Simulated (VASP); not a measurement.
# LaB6: VASP by hand and through ASE, part 2 of 3

Aim: repeat a VASP run on LaB6 through ASE, from several structure formats, and find the equilibrium volume by several routes. All runs use PBEsol. The start is a cell from a database of measured crystal structures.

VASP 6.6.1; PBEsol; plane waves and PAW (La, B).

Still holding for the runs below: This run has no spin polarisation. Its electron count is odd, so without a moment it is a metal by construction.

So far. Step 2 (Reference run): The pressure is -3.58 GPa and the largest force 0.593 eV/Å, so the cell is not at a minimum at these settings. Step 3 (Total energy, forces and stress (PBEsol, through ASE)): The energy equals that of the run typed by hand within 0.01 meV an atom.

## Step 4: A single point (PBEsol, through ASE)

The single point through ASE, with the structure read from a CIF with its space group.

File run.py:

```python
import numpy as np
from ase.calculators.vasp import Vasp
from ase.io import read
from ase.dft.bandgap import bandgap

atoms = read('LaB6.cif')

calc = Vasp(
    xc='pbesol',
    pp='PBE',
    prec='Accurate',
    encut=420,
    ediff=1e-06,
    nelm=100,
    ismear=-1,
    sigma=0.05,
    lreal=False,
    algo='Normal',
    nbands=21,
    lasph=True,
    lorbit=11,
    lwave=False,
    lcharg=False,
    kpar=8,
    isif=2,
    pp_version='64',
    setups={'La': '', 'B': ''},
    kpts=(7, 7, 7),
    gamma=True,
    txt='vasp.out',
)
atoms.calc = calc

print("energy (eV):", round(atoms.get_potential_energy(), 6))
print("Fermi level (eV):", round(calc.get_fermi_level(), 4))
print("forces (eV/A):")
print(np.round(atoms.get_forces(), 4))
print("stress (GPa, Voigt, tension positive):", np.round(atoms.get_stress() * 160.21766, 3))
gap, p1, p2 = bandgap(calc, direct=False)
print("gap on the mesh (eV):", round(gap, 4))
```

File LaB6.cif:

```cif
data_LaB6
_cell_length_a 4.15700000
_cell_length_b 4.15700000
_cell_length_c 4.15700000
_cell_angle_alpha 90.00000000
_cell_angle_beta 90.00000000
_cell_angle_gamma 90.00000000
_space_group_name_H-M_alt 'Pm-3m'
_space_group_name_Hall '-P 4 2 3'
_space_group_IT_number 221
loop_
_space_group_symop_operation_xyz
'x,y,z'
'-x,-y,-z'
'-y,x,z'
'y,-x,-z'
'-x,-y,z'
'x,y,-z'
'y,-x,z'
'-y,x,-z'
'x,-y,-z'
'-x,y,z'
'-y,-x,-z'
'y,x,z'
'-x,y,-z'
'x,-y,z'
'y,x,-z'
'-y,-x,z'
'z,x,y'
'-z,-x,-y'
'z,-y,x'
'-z,y,-x'
'z,-x,-y'
'-z,x,y'
'z,y,-x'
'-z,-y,x'
'-z,x,-y'
'z,-x,y'
'-z,-y,-x'
'z,y,x'
'-z,-x,y'
'z,x,-y'
'-z,y,x'
'z,-y,-x'
'y,z,x'
'-y,-z,-x'
'x,z,-y'
'-x,-z,y'
'-y,z,-x'
'y,-z,x'
'-x,z,y'
'x,-z,-y'
'-y,-z,x'
'y,z,-x'
'-x,-z,-y'
'x,z,y'
'y,-z,-x'
'-y,z,x'
'x,-z,y'
'-x,z,-y'
loop_
_atom_site_label
_atom_site_type_symbol
_atom_site_symmetry_multiplicity
_atom_site_Wyckoff_symbol
_atom_site_fract_x
_atom_site_fract_y
_atom_site_fract_z
_atom_site_occupancy
La1 La 1 a 0.0000000000 0.0000000000 0.0000000000 1
B1 B 6 f 0.1975000000 0.5000000000 0.5000000000 1
```

Potentials, in the order of the species: La and B (PBE family, release 64).

Launch:

```console
> export ASE_VASP_COMMAND="mpirun -np 8 vasp_std"
> python run.py
```

Log:

```text
energy (eV): -51.474822
Fermi level (eV): 8.4476
forces (eV/A):
[[ 0.      0.      0.    ]
 [ 0.5928  0.     -0.    ]
 [-0.5928 -0.      0.    ]
 [ 0.      0.5928 -0.    ]
 [ 0.     -0.5928  0.    ]
 [ 0.      0.      0.5928]
 [-0.     -0.     -0.5928]]
stress (GPa, Voigt, tension positive): [ 3.577  3.577  3.577  0.    -0.    -0.   ]
gap on the mesh (eV): 0.0
```

Wall time 6 s (8 MPI ranks of Intel Xeon 6975P-C (Granite Rapids), shared host); peak memory 1.4 GiB.

The INCAR that ASE wrote:

```
ENCUT = 420.000000
SIGMA = 0.050000
EDIFF = 1.00e-06
ALGO = Normal
GGA = PS
PREC = Accurate
ISIF = 2
ISMEAR = -1
KPAR = 8
LORBIT = 11
NBANDS = 21
NELM = 100
LASPH = .TRUE.
LCHARG = .FALSE.
LWAVE = .FALSE.
LREAL = .FALSE.
```

The KPOINTS that ASE wrote:

```
KPOINTS created by Atomic Simulation Environment
0
Gamma
7 7 7
0 0 0
```

VASP's own log, vasp.out:

```text
[... set-up lines as in an earlier step ...]
 entering main loop
       N       E                     dE             d eps       ncg     rms          rms(c)
[... 1 cycle as in an earlier step ...]
DAV:   2    -0.289363392240E+02   -0.22527E+03   -0.20596E+03  1112   0.276E+02
DAV:   3    -0.545598915585E+02   -0.25624E+02   -0.24473E+02  1199   0.145E+02
DAV:   4    -0.555390237074E+02   -0.97913E+00   -0.97443E+00  1548   0.208E+01
DAV:   5    -0.555755840303E+02   -0.36560E-01   -0.36463E-01  1286   0.340E+00    0.889E+00
DAV:   6    -0.517938853919E+02    0.37817E+01   -0.93666E+00  1300   0.170E+01    0.453E+00
DAV:   7    -0.515231734681E+02    0.27071E+00   -0.41861E+00  1448   0.102E+01    0.183E+00
DAV:   8    -0.516291502851E+02   -0.10598E+00   -0.20985E+00  1443   0.132E+01    0.140E+00
DAV:   9    -0.515011521559E+02    0.12800E+00   -0.32546E-01  1417   0.439E+00    0.676E-01
DAV:  10    -0.514818899444E+02    0.19262E-01   -0.19664E-01  1459   0.345E+00    0.132E-01
DAV:  11    -0.514827367401E+02   -0.84680E-03   -0.92649E-03  1491   0.643E-01    0.109E-01
[... 1 cycle as in an earlier step ...]
DAV:  13    -0.514822259558E+02    0.24226E-03   -0.11719E-03  1448   0.266E-01    0.103E-02
DAV:  14    -0.514822341851E+02   -0.82294E-05   -0.59704E-05  1376   0.554E-02    0.789E-03
DAV:  15    -0.514822319150E+02    0.22702E-05   -0.35575E-05  1600   0.531E-02    0.484E-03
DAV:  16    -0.514822320165E+02   -0.10151E-06   -0.19168E-06  1248   0.974E-03
   1 F= -.51482232E+02 E0= -.51474822E+02  d E =-.148208E-01
```

Parts of OUTCAR (step 4):

```text
The static configuration has the point symmetry O_h .

 Found     20 irreducible k-points:

   NELECT =      29.0000    total number of electrons

 E-fermi :   8.4476

  Total       -1.6038124     -1.6038124     -1.6038124      0.0000000      0.0000000      0.0000000
  in kB      -35.7704240    -35.7704240    -35.7704240      0.0000000      0.0000000      0.0000000
  external PRESSURE =     -35.7704240 kB  Pullay stress =       0.0000000 kB

 POSITION                                       TOTAL-FORCE (eV/Angst)
 -----------------------------------------------------------------------------------
      0.00000      0.00000      0.00000         0.000000      0.000000      0.000000
      0.82101      2.07850      2.07850         0.592830      0.000000     -0.000000
      3.33599      2.07850      2.07850        -0.592830     -0.000000      0.000000
      2.07850      0.82101      2.07850         0.000000      0.592830     -0.000000
      2.07850      3.33599      2.07850         0.000000     -0.592830      0.000000
      2.07850      2.07850      0.82101         0.000000      0.000000      0.592830
      2.07850      2.07850      3.33599        -0.000000     -0.000000     -0.592830
 -----------------------------------------------------------------------------------
    total drift:                               -0.000000     -0.000000      0.000000

  FREE ENERGIE OF THE ION-ELECTRON SYSTEM (eV)
  ---------------------------------------------------
  free  energy   TOTEN  =       -51.4822320165 eV

  energy  without entropy=      -51.4674111751  energy(sigma->0) =      -51.47482160

[... 15 parts as in an earlier step ...]

[... 1 further part left out ...]
```

Force by atom:

```tsv
atom	x (eV/Å)	y (eV/Å)	z (eV/Å)	size
La1	0.000	0.000	0.000	0.000
B2	0.593	0.000	0.000	0.593
B3	-0.593	0.000	0.000	0.593
B4	0.000	0.593	0.000	0.593
B5	0.000	-0.593	0.000	0.593
B6	0.000	0.000	0.593	0.593
B7	0.000	0.000	-0.593	0.593
```

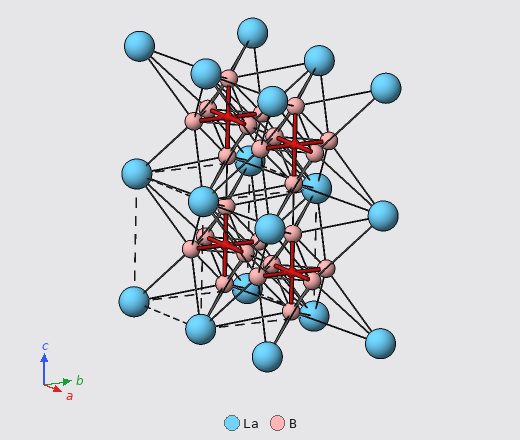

Force as arrows, the longest 0.593 eV/Å. 2×1×2 cells are drawn. Some periodic images of atoms are drawn too.

The energy equals that of the run typed by hand within 0.01 meV an atom.

## Step 5: Relaxing cell and atoms (PBEsol, through ASE)

The start need not lie at this functional's minimum. ISIF = 3 frees volume, shape and positions, and EDIFFG sets the threshold on forces and stress at which the search stops.

run.py, as its differences from that of step 4:

```diff
@@ -3,3 +3,2 @@
 from ase.io import read
-from ase.dft.bandgap import bandgap
 
@@ -24,3 +23,6 @@
     kpar=8,
-    isif=2,
+    ibrion=2,
+    nsw=60,
+    isif=3,
+    ediffg=-0.01,
     pp_version='64',
@@ -38,3 +40,5 @@
 print("stress (GPa, Voigt, tension positive):", np.round(atoms.get_stress() * 160.21766, 3))
-gap, p1, p2 = bandgap(calc, direct=False)
-print("gap on the mesh (eV):", round(gap, 4))
+print("cell (A, degrees):", np.round(atoms.cell.cellpar(), 4))
+print("volume (A^3):", round(atoms.get_volume(), 4))
+print("positions:")
+print(np.round(atoms.get_scaled_positions(), 5))
```

File LaB6.cif:

```cif
data_LaB6
_cell_length_a 4.15700000
_cell_length_b 4.15700000
_cell_length_c 4.15700000
_cell_angle_alpha 90.00000000
_cell_angle_beta 90.00000000
_cell_angle_gamma 90.00000000
_space_group_name_H-M_alt 'P1'
_space_group_name_Hall 'P 1'
_space_group_IT_number 1
loop_
_space_group_symop_operation_xyz
'x,y,z'
loop_
_atom_site_label
_atom_site_type_symbol
_atom_site_symmetry_multiplicity
_atom_site_Wyckoff_symbol
_atom_site_fract_x
_atom_site_fract_y
_atom_site_fract_z
_atom_site_occupancy
La1 La 1 a 0.0000000000 0.0000000000 0.0000000000 1
B1 B 1 a 0.1975000000 0.5000000000 0.5000000000 1
B2 B 1 a 0.5000000000 0.1975000000 0.5000000000 1
B3 B 1 a 0.8025000000 0.5000000000 0.5000000000 1
B4 B 1 a 0.5000000000 0.8025000000 0.5000000000 1
B5 B 1 a 0.5000000000 0.5000000000 0.1975000000 1
B6 B 1 a 0.5000000000 0.5000000000 0.8025000000 1
```

Log:

```text
energy (eV): -51.504113
Fermi level (eV): 8.6361
forces (eV/A):
[[-0.     -0.     -0.    ]
 [-0.0048  0.     -0.    ]
 [-0.     -0.0048 -0.    ]
 [ 0.0048 -0.     -0.    ]
 [ 0.      0.0048 -0.    ]
 [-0.     -0.     -0.0048]
 [ 0.      0.      0.0048]]
stress (GPa, Voigt, tension positive): [-0.025 -0.025 -0.025 -0.     0.    -0.   ]
cell (A, degrees): [ 4.1317  4.1317  4.1317 90.     90.     90.    ]
volume (A^3): 70.531
positions:
[[0.      0.      0.     ]
 [0.19952 0.5     0.5    ]
 [0.5     0.19952 0.5    ]
 [0.80048 0.5     0.5    ]
 [0.5     0.80048 0.5    ]
 [0.5     0.5     0.19952]
 [0.5     0.5     0.80048]]
```

Run time: 19 s. Hardware: 8 MPI ranks; peak memory 1.6 GiB.

ASE turned this into the INCAR:

```
ENCUT = 420.000000
SIGMA = 0.050000
EDIFF = 1.00e-06
EDIFFG = -1.00e-02
ALGO = Normal
GGA = PS
PREC = Accurate
IBRION = 2
ISIF = 3
ISMEAR = -1
KPAR = 8
LORBIT = 11
NBANDS = 21
NELM = 100
NSW = 60
LASPH = .TRUE.
LCHARG = .FALSE.
LWAVE = .FALSE.
LREAL = .FALSE.
```

The KPOINTS that ASE wrote:

```
KPOINTS created by Atomic Simulation Environment
0
Gamma
7 7 7
0 0 0
```

vasp.out:

```text
[... set-up lines as in an earlier step ...]
 entering main loop
       N       E                     dE             d eps       ncg     rms          rms(c)
[... 16 cycles as in an earlier step ...]
   1 F= -.51482232E+02 E0= -.51474822E+02  d E =-.514822E+02
 curvature:   0.00 expect dE= 0.000E+00 dE for cont linesearch  0.000E+00
 trial: gam= 0.00000 g(F)=  0.102E+00 g(S)=  0.532E-01 ort = 0.000E+00 (trialstep = 0.100E+01)
 search vector abs. value=  0.155E+00
 bond charge predicted
       N       E                     dE             d eps       ncg     rms          rms(c)
DAV:   1    -0.515308205549E+02   -0.48589E-01   -0.10512E+01  1221   0.234E+01    0.181E+00
DAV:   2    -0.514336572616E+02    0.97163E-01   -0.48437E-01  1362   0.759E+00    0.806E-01
DAV:   3    -0.514152613542E+02    0.18396E-01   -0.11172E-01  1358   0.280E+00    0.188E-01
DAV:   4    -0.514152746394E+02   -0.13285E-04   -0.36690E-02  1394   0.178E+00    0.169E-01
DAV:   5    -0.514139695877E+02    0.13051E-02   -0.10232E-02  1460   0.975E-01    0.631E-02
DAV:   6    -0.514140449589E+02   -0.75371E-04   -0.65566E-04  1220   0.158E-01    0.668E-02
DAV:   7    -0.514140695372E+02   -0.24578E-04   -0.93472E-05  1513   0.695E-02    0.519E-02
DAV:   8    -0.514141398347E+02   -0.70297E-04   -0.90832E-04  1332   0.277E-01    0.304E-02
DAV:   9    -0.514141047004E+02    0.35134E-04   -0.95043E-05  1409   0.815E-02    0.176E-02
DAV:  10    -0.514141037031E+02    0.99729E-06   -0.44252E-06  1176   0.124E-02
   2 F= -.51414104E+02 E0= -.51405456E+02  d E =0.681283E-01
[...]
3 F= -.51510030E+02 E0= -.51502055E+02  d E =-.277975E-01
[...]
4 F= -.51510035E+02 E0= -.51502050E+02  d E =-.278025E-01
[...]
5 F= -.51511381E+02 E0= -.51503596E+02  d E =-.134598E-02
 trial-energy change:   -0.001346  1 .order   -0.001309   -0.005974    0.003356
 step:   0.5634(harm=  0.5587)  dis= 0.00174  next Energy=   -51.511973 (dE=-0.194E-02)
 bond charge predicted
       N       E                     dE             d eps       ncg     rms          rms(c)
DAV:   1    -0.515129655023E+02   -0.15856E-02   -0.40491E-02  1220   0.170E+00    0.161E-01
DAV:   2    -0.515121176489E+02    0.84785E-03   -0.31426E-03  1384   0.657E-01    0.597E-02
DAV:   3    -0.515119743456E+02    0.14330E-03   -0.53966E-04  1358   0.185E-01    0.121E-02
DAV:   4    -0.515119703242E+02    0.40214E-05   -0.56061E-05  1592   0.501E-02    0.678E-03
DAV:   5    -0.515119697473E+02    0.57684E-06   -0.39041E-06  1250   0.128E-02
   6 F= -.51511970E+02 E0= -.51504113E+02  d E =-.193522E-02
 curvature:  -0.29 expect dE=-0.271E-05 dE for cont linesearch -0.518E-07
 trial: gam=-0.00222 g(F)=  0.667E-05 g(S)=  0.258E-05 ort =-0.357E-04 (trialstep = 0.811E+00)
 search vector abs. value=  0.944E-05
 reached required accuracy - stopping structural energy minimisation
```

OUTCAR, selected parts (step 5):

```text
   NELECT =      29.0000    total number of electrons

 E-fermi :   8.6361

 k-point     1 :       0.0000    0.0000    0.0000
  band No.  band energies     occupation
    ...
     10       1.6666      2.00000
     11       1.6666      2.00000
     12       6.7614      2.00000
     13       6.7614      2.00000
     14       6.7614      2.00000
     15       8.8563      0.02418
     16       8.8563      0.02418
     17       8.8563      0.02418
     18      10.1445      0.00000
     19      10.1445      0.00000
    ...

  Total        0.0111756      0.0111756      0.0111756      0.0000000      0.0000000     -0.0000000
  in kB        0.2538651      0.2538651      0.2538651      0.0000000      0.0000000     -0.0000000
  external PRESSURE =       0.2538651 kB  Pullay stress =       0.0000000 kB

 POSITION                                       TOTAL-FORCE (eV/Angst)
 -----------------------------------------------------------------------------------
      4.13168     -0.00000     -0.00000        -0.000000     -0.000000     -0.000000
      0.82437      2.06584      2.06584        -0.004799      0.000000     -0.000000
      2.06584      0.82437      2.06584        -0.000000     -0.004799     -0.000000
      3.30731      2.06584      2.06584         0.004799     -0.000000     -0.000000
      2.06584      3.30731      2.06584         0.000000      0.004799     -0.000000
      2.06584      2.06584      0.82437        -0.000000     -0.000000     -0.004799
      2.06584      2.06584      3.30731         0.000000      0.000000      0.004799
 -----------------------------------------------------------------------------------
    total drift:                               -0.000000      0.000000     -0.000000

  FREE ENERGIE OF THE ION-ELECTRON SYSTEM (eV)
  ---------------------------------------------------
  free  energy   TOTEN  =       -51.5119697473 eV

  energy  without entropy=      -51.4962555392  energy(sigma->0) =      -51.50411264

 reached required accuracy - stopping structural energy minimisation

[... 7 parts as in an earlier step ...]

[... 10 further parts left out ...]
```

CONTCAR:

```
La B
   1.00000000000000
     4.1316792180996069   -0.0000000000000000   -0.0000000000000000
     0.0000000000000000    4.1316792180996069    0.0000000000000000
     0.0000000000000000    0.0000000000000000    4.1316792180996069
  La              B
     1     6
Direct
     1.0000000000000000    0.0000000000000000    0.0000000000000000
     0.1995248386969352    0.5000000000000000    0.5000000000000000
     0.5000000000000000    0.1995248386969352    0.5000000000000000
     0.8004751613030648    0.5000000000000000    0.5000000000000000
     0.5000000000000000    0.8004751613030648    0.5000000000000000
     0.5000000000000000    0.5000000000000000    0.1995248386969352
     0.5000000000000000    0.5000000000000000    0.8004751613030648
```

The run keeps the 48 symmetry operations of its start, so it cannot find a distortion of lower symmetry.

The steps of the relaxation:

```tsv
step	energy less that of the first step (eV)	largest force (eV/Å)	pressure (GPa)	volume (Å³)
1	0.0000	0.5928	-3.58	71.84
2	0.0681	1.4065	4.22	69.48
3	-0.0278	0.0798	-1.08	70.99
4	-0.0278	0.0939	-1.03	70.98
5	-0.0291	0.0463	0.61	70.29
6	-0.0297	0.0048	0.03	70.53
```

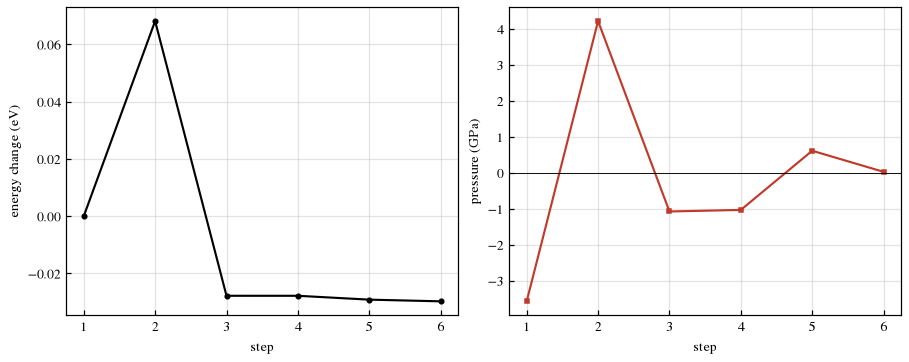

Energy and pressure along the relaxation.

```tsv
conventional cell, symmetrised	before	after	change
a (Å)	4.157	4.132	-0.6 %
b (Å)	4.157	4.132	-0.6 %
c (Å)	4.157	4.132	-0.6 %
volume (Å³/atom)	10.26	10.08	-1.8 %
```

The relaxed structure:

```xyz
7
Lattice="4.1317 0.0000 0.0000 0.0000 4.1317 0.0000 0.0000 0.0000 4.1317" Properties=species:S:1:pos:R:3 pbc="T T T"
La    0.0000    0.0000    0.0000
B     0.8244    2.0658    2.0658
B     2.0658    0.8244    2.0658
B     3.3073    2.0658    2.0658
B     2.0658    3.3073    2.0658
B     2.0658    2.0658    0.8244
B     2.0658    2.0658    3.3073
```

This step gave:

```yaml
free_energy_toten: -51.5120 eV
energy_at_zero_smearing: -51.5041 eV
fermi_energy: 8.636 eV
pressure: 0.02539 GPa
scf_cycles_over_all_ionic_steps: 50
```

It ends with a largest force of 0.005 eV/Å and a pressure of 0.03 GPa.

(Continued in part 3 of 3.)

[Lines on the potential files, build, host, timing and source positions are cut from VASP's logs without a mark.]

[Logs are printed without paths, hosts, clocks, repeated set-up lines and the standing remarks that a program may print on its own settings, such as how far it seeks lower states.]

[Hosts, paths, dates, database ids (printed as entryN), source tags and the programs' standing remarks are cut or masked in the printed files.]

[A measured line is paired with the nearest computed mode of its activity, which favours agreement.]

[In band tables of VASP the shares of atoms and orbitals are scaled to a sum of 1 inside the atoms' spheres.]
